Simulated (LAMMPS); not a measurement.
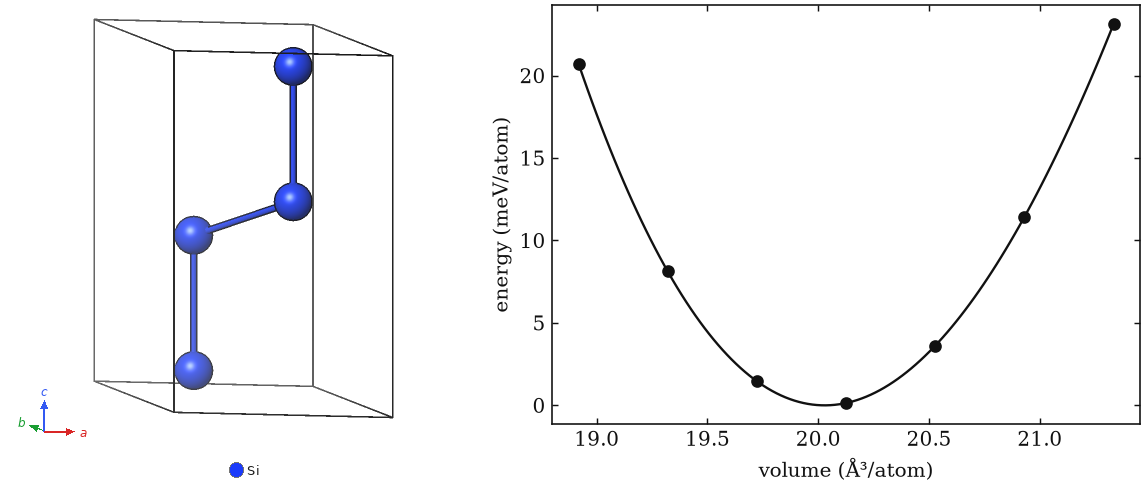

The plot gives the computed energy against volume for Si, space group P6_3/mmc (No. 194). The conventional cell is drawn beside the plot.

The given structure:
```xyz
4
Lattice="3.8313 0.0000 0.0000 -1.9157 3.3180 0.0000 0.0000 0.0000 6.3326" Properties=species:S:1:pos:R:3 pbc="T T T"
Si    1.9157    1.1060    5.9336
Si    0.0000    2.2120    2.7673
Si    1.9157    1.1060    3.5653
Si    0.0000    2.2120    0.3990
```

Computed with LAMMPS 22 Jul 2025 update 4: interatomic potential or force field; energies at scaled volumes of the given cell, shape and fractions fixed unless a setting frees them, counted from the fit's minimum, third-order Birch-Murnaghan fit.

- method: MEAM
- potentials: SiC.meam

Q: What equilibrium volume and bulk modulus follow from the curve?

A: A third-order Birch–Murnaghan fit gives V0 = 20.03 Å³/atom, B0 = 97.5 GPa and B′ = 4.2.

Keep in mind: shape and atomic fractions are frozen while scaling, which makes layered, chain and framework solids too stiff.

Cost: the LAMMPS run behind this needed 0.08 s of wall time on one thread of Arm Neoverse V2. Launch command: `lmp -in in.lammps -log none -nocite`. The host was shared, so the time is rough.
